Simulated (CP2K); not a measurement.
# HF/3-21G run of C2H5F (SMILES CCF)

Aim: the energy change on altering one bond length of C2H5F at HF/3-21G, from 2 runs. 

The calculation is run with CP2K 2026.2.

**What was measured.**

From NIST CCCBDB, for the gas: dipole moment 1.96 D.

The results are compared with them further down.

## Step 1: The structure to begin with

The species is C2H5F (8 atoms), meant as a singlet with charge 0. As SMILES, `CCF`. The coordinates come from a PBE0-D4/def2-TZVP relaxation.

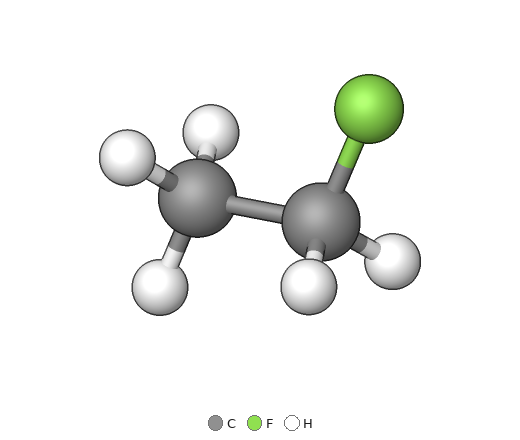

Viewed from a chosen angle; carbon grey, fluorine green, hydrogen white.

## Step 2: A single-point energy at HF/3-21G

Input file mol.inp:

```
&FORCE_EVAL
 METHOD QS
 &DFT
  BASIS_SET_FILE_NAME ./3_21g.basis
  POTENTIAL_FILE_NAME POTENTIAL
  # Quickstep
  &QS
   METHOD GAPW
   EPS_DEFAULT 1.0E-10
  &END QS
  # real-space grids
  &MGRID
   CUTOFF 280
   REL_CUTOFF 50
   NGRIDS 4
  &END MGRID
  &POISSON
   PERIODIC NONE
   POISSON_SOLVER WAVELET
  &END POISSON
  &SCF
   SCF_GUESS ATOMIC
   EPS_SCF 1.0E-06
   MAX_SCF 40
   &OT
    MINIMIZER DIIS
    PRECONDITIONER FULL_ALL
   &END OT
   &OUTER_SCF
    EPS_SCF 1.0E-06
    MAX_SCF 10
   &END OUTER_SCF
  &END SCF
  # exchange and correlation
  &XC
   &XC_FUNCTIONAL NONE
   &END XC_FUNCTIONAL
   # exact exchange
   &HF
    FRACTION 1
    &SCREENING
     EPS_SCHWARZ 1.0E-10
    &END SCREENING
    &MEMORY
     MAX_MEMORY 1050
    &END MEMORY
   &END HF
  &END XC
  # extra output
  &PRINT
   &MOMENTS
    PERIODIC F
    REFERENCE COM
    MAX_MOMENT 1
   &END MOMENTS
   &MO_CUBES
    NLUMO 5
    NHOMO -1
    WRITE_CUBE F
   &END MO_CUBES
   &LOWDIN ON
   &END LOWDIN
   &HIRSHFELD OFF
   &END HIRSHFELD
  &END PRINT
 &END DFT
 &SUBSYS
  # vacuum box
  &CELL
   ABC 13.1 13.1 13.1
   PERIODIC NONE
  &END CELL
  &COORD
   SCALED T
   C    0.45867176   0.54474427   0.48077863
   C    0.52051145   0.45573664   0.51857252
   F    0.61859542   0.48724046   0.54269466
   H    0.38140458   0.51959160   0.46184733
   H    0.49304580   0.57769084   0.41239695
   H    0.45343511   0.60398855   0.53912977
   H    0.52704580   0.39601145   0.46053435
   H    0.48732824   0.42238550   0.58760305
  &END COORD
  &KIND C
   BASIS_SET 3-21G
   POTENTIAL ALL
   LEBEDEV_GRID 194
   RADIAL_GRID 100
  &END KIND
  &KIND F
   BASIS_SET 3-21G
   POTENTIAL ALL
   LEBEDEV_GRID 194
   RADIAL_GRID 100
  &END KIND
  &KIND H
   BASIS_SET 3-21G
   POTENTIAL ALL
   LEBEDEV_GRID 194
   RADIAL_GRID 100
  &END KIND
 &END SUBSYS
&END FORCE_EVAL

&GLOBAL
 PROJECT_NAME mol
 RUN_TYPE ENERGY
 PRINT_LEVEL MEDIUM
&END GLOBAL
```

On the command line:

```sh
OMP_NUM_THREADS=1 cp2k.psmp -i mol.inp -o mol.out
```

Output:

```text
CP2K| version string:                                       CP2K version 2026.2
[...]
 GLOBAL| Method name                                                        CP2K
[...]
 GLOBAL| Run type                                                         ENERGY
[...]
 DFT| Spin restricted Kohn-Sham (RKS) calculation                            RKS
 DFT| Multiplicity                                                             1
[...]
 DFT| Charge                                                                   0
[...]
 QS| Method:                                                                GAPW
[...]
 QS| Density cutoff [a.u.]:                                                140.0
[...]
 QS| Relative density cutoff [a.u.]:                                        25.0
[...]
                             - Atoms:                                          8
[...]
                             - Spherical basis functions:                     37
[...]
 Number of electrons:                                                         26
[...]
     1 OT DIIS     0.15E+00    2.0     0.25902696      -173.0204752735 -1.73E+02
[...]
    13 OT DIIS     0.15E+00    1.2     0.00000077      -177.1088006837 -4.70E-10
  *** SCF run converged in    13 steps ***
[...]
  Overlap energy of the core charge distribution:               0.00000417932737
  Self energy of the core charge distribution:               -169.84125271724756
  Core Hamiltonian energy:                                    -16.02643738433785
  Hartree energy:                                              50.72809885899834
  Exchange-correlation energy:                                  0.00000000000000
  Hartree-Fock Exchange energy:                               -22.18053207152107
[...]
                     Mulliken Population Analysis
 #  Atom  Element  Kind  Atomic population                           Net charge
       1     C        1          6.651120                             -0.651120
       2     C        1          5.972644                              0.027356
       3     F        2          9.416320                             -0.416320
       4     H        3          0.797322                              0.202678
       5     H        3          0.775409                              0.224591
       6     H        3          0.775380                              0.224620
       7     H        3          0.805895                              0.194105
       8     H        3          0.805910                              0.194090
 # Total charge                             26.000000                 -0.000000
[...]
  Dipole moment [Debye]
    X= -0.2084955E+01 Y= -0.4796593E+00 Z= -0.5521818E+00  Total=      2.2095282
[...]
 HOMO - LUMO gap [eV] :   20.563671
 ENERGY| Total FORCE_EVAL ( QS ) energy [hartree]           -177.108800683688656
[...]
```

It took 20 s on 1 thread of Arm Neoverse V1, shared host; peak memory 0.86 GiB.

## Step 3: The distorted shape, same level

Input file qs.inp:

```
&GLOBAL
 PROJECT_NAME qs
 RUN_TYPE ENERGY
 PRINT_LEVEL MEDIUM
&END GLOBAL

&FORCE_EVAL
 METHOD QUICKSTEP
 &DFT
  BASIS_SET_FILE_NAME ./3_21g.basis
  POTENTIAL_FILE_NAME POTENTIAL
  CHARGE 0
  MULTIPLICITY 1
  &QS
   METHOD GAPW
   EPS_DEFAULT 1.0E-10
  &END QS
  &MGRID
   CUTOFF 280
   REL_CUTOFF 50
   NGRIDS 4
  &END MGRID
  &POISSON
   PERIODIC NONE
   POISSON_SOLVER WAVELET
  &END POISSON
  &SCF
   SCF_GUESS ATOMIC
   EPS_SCF 1.0E-07
   MAX_SCF 100
   ADDED_MOS 10
   &DIAGONALIZATION
    ALGORITHM STANDARD
   &END DIAGONALIZATION
   &MIXING
    METHOD DIRECT_P_MIXING
    ALPHA 0.4
   &END MIXING
  &END SCF
  &XC
   &XC_FUNCTIONAL NONE
   &END XC_FUNCTIONAL
   &HF
    FRACTION 1
    &SCREENING
     EPS_SCHWARZ 1.0E-10
     SCREEN_ON_INITIAL_P F
    &END SCREENING
    &INTERACTION_POTENTIAL
     POTENTIAL_TYPE COULOMB
    &END INTERACTION_POTENTIAL
    &MEMORY
     MAX_MEMORY 1050
    &END MEMORY
   &END HF
  &END XC
  &PRINT
   &MOMENTS
    PERIODIC F
    REFERENCE COM
    MAX_MOMENT 1
   &END MOMENTS
   &MO ON
    ENERGIES T
    OCCUPATION_NUMBERS T
    NDIGITS 6
    &EACH
     QS_SCF 0
    &END EACH
    ADD_LAST NUMERIC
   &END MO
   &LOWDIN ON
   &END LOWDIN
   &HIRSHFELD OFF
   &END HIRSHFELD
   &MO_MOLDEN ON
    NDIGITS 8
   &END MO_MOLDEN
  &END PRINT
 &END DFT
 &SUBSYS
  &CELL
   ABC [angstrom] 13.1 13.1 13.1
   PERIODIC NONE
  &END CELL
  &COORD
   C      6.008600     7.136150     6.522132
   C      6.818700     5.970150     7.017232
   F      8.103600     6.382850     7.333232
   H      4.996400     6.806650     6.274132
   H      6.684033     7.783533     5.178468
   H      5.940000     7.912250     7.286532
   H      6.904300     5.187750     6.256932
   H      6.384000     5.533250     7.921532
  &END COORD
  &KIND C
   BASIS_SET 3-21G
   POTENTIAL ALL
   LEBEDEV_GRID 194
   RADIAL_GRID 100
  &END KIND
  &KIND F
   BASIS_SET 3-21G
   POTENTIAL ALL
   LEBEDEV_GRID 194
   RADIAL_GRID 100
  &END KIND
  &KIND H
   BASIS_SET 3-21G
   POTENTIAL ALL
   LEBEDEV_GRID 194
   RADIAL_GRID 100
  &END KIND
 &END SUBSYS
&END FORCE_EVAL
```

On the command line:

```sh
OMP_NUM_THREADS=1 cp2k.psmp -i qs.inp > qs.out 2>&1
```

Output:

```text
CP2K| version string:                                       CP2K version 2026.2
[...]
 GLOBAL| Method name                                                        CP2K
[...]
 GLOBAL| Run type                                                         ENERGY
[...]
 DFT| Spin restricted Kohn-Sham (RKS) calculation                            RKS
 DFT| Multiplicity                                                             1
[...]
 DFT| Charge                                                                   0
[...]
 QS| Method:                                                                GAPW
[...]
 QS| Density cutoff [a.u.]:                                                140.0
[...]
 QS| Relative density cutoff [a.u.]:                                        25.0
[...]
                             - Atoms:                                          8
[...]
                             - Spherical basis functions:                     37
[...]
 Number of electrons:                                                         26
[...]
     1 P_Mix/Diag. 0.40E+00    1.9     0.51166746      -177.4591066896 -1.77E+02
[...]
    15 DIIS/Diag.  0.16E-06    1.3     0.00000008      -177.0232692066 -1.71E-13
  *** SCF run converged in    15 steps ***
[...]
  Overlap energy of the core charge distribution:               0.00000333643435
  Self energy of the core charge distribution:               -169.84125271724756
  Core Hamiltonian energy:                                    -16.37092011180197
  Hartree energy:                                              51.04228023889704
  Exchange-correlation energy:                                  0.00000000000000
  Hartree-Fock Exchange energy:                               -22.02749924875980
[...]
                     Mulliken Population Analysis
 #  Atom  Element  Kind  Atomic population                           Net charge
       1     C        1          6.495725                             -0.495725
       2     C        1          5.988422                              0.011578
       3     F        2          9.411543                             -0.411543
       4     H        3          0.790818                              0.209182
       5     H        3          0.950494                              0.049506
       6     H        3          0.768776                              0.231224
       7     H        3          0.794305                              0.205695
       8     H        3          0.799918                              0.200082
 # Total charge                             26.000000                 -0.000000
[...]
  Dipole moment [Debye]
    X= -0.2271964E+01 Y= -0.7746264E+00 Z= -0.6534496E-01  Total=      2.4012783
 ENERGY| Total FORCE_EVAL ( QS ) energy [hartree]           -177.023269206579243
[...]
```

Run time: 21 s. Hardware: 1 thread of Arm Neoverse V1, shared host; peak memory 0.86 GiB.

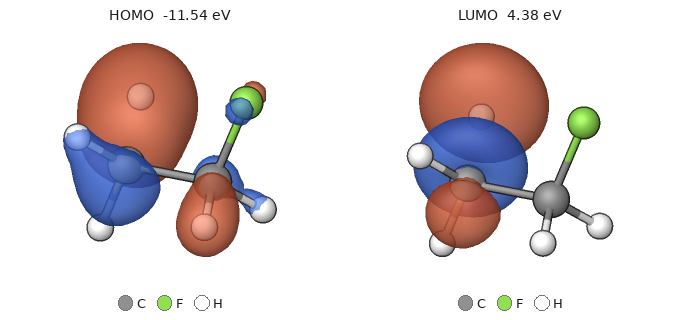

Frontier orbitals of this run, surfaces at ±0.2 Å^-3/2.

## Step 4: What came out

Level: HF/3-21G.

| quantity | value |
| --- | --- |
| first shape: total energy | -177.10880 Eh |
| first shape: dipole moment | 2.21 D |
| first shape: HOMO energy | -13.18 eV |
| first shape: LUMO energy | 7.39 eV |
| first shape: HOMO–LUMO gap | 20.56 eV |
| distorted shape: total energy | -177.02327 Eh |
| distorted shape: dipole moment | 2.40 D |
| distorted shape: HOMO energy | -11.54 eV |
| distorted shape: LUMO energy | 4.38 eV |
| distorted shape: HOMO–LUMO gap | 15.93 eV |
| energy change with the C1–H5 bond stretched from 1.092 to 1.637 Å | 2.327 eV |

What this shows: With the C1–H5 bond stretched from 1.092 to 1.637 Å the energy rises by 2.33 eV (54 kcal/mol). The first shape isn't relaxed at this level, so the change isn't measured from a minimum. The measured dipole moment is 1.96 D (NIST CCCBDB); the computed value is 0.25 D (13 %) too high.
